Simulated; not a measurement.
# BaAl₄O₇: crystal structure

BaAl₄O₇ in the orthorhombic space group Pnma; a = 5.562 Å, b = 12.784 Å and c = 9.182 Å. Cell and atoms were relaxed with PBEsol.

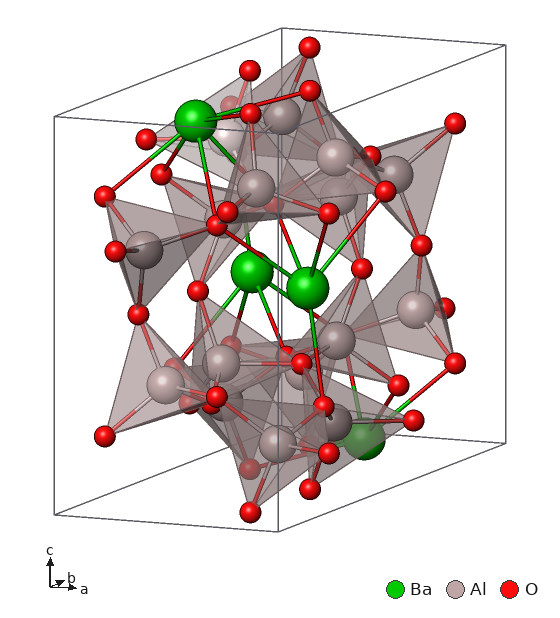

The Al atoms sit inside the shaded polyhedra. Thin lines mark the conventional cell. Atoms beyond the cell are drawn where they complete the neighbours of those inside.

Around each Ba lie seven O, five at 2.73–2.75 Å and two at 2.88 Å. Each Al has four O neighbours, 1.73–1.83 Å away, at the corners of a tetrahedron. The AlO₄ tetrahedra share corners with one another. The bonds link all atoms into one three-dimensional net.

With 4 formula units in a cell of 652.8 Å³ the density is 3.63 g/cm³. The structure is taken as given: this run doesn't tell whether it is the form that the compound takes at room conditions.

Cost of the run (cell relaxation, PBEsol, BaAl4O7, 48 atoms, k-mesh 5×2×3, cutoff 420 eV): 5.3 min of wall time on 4 threads of Arm Neoverse V1, shared host.
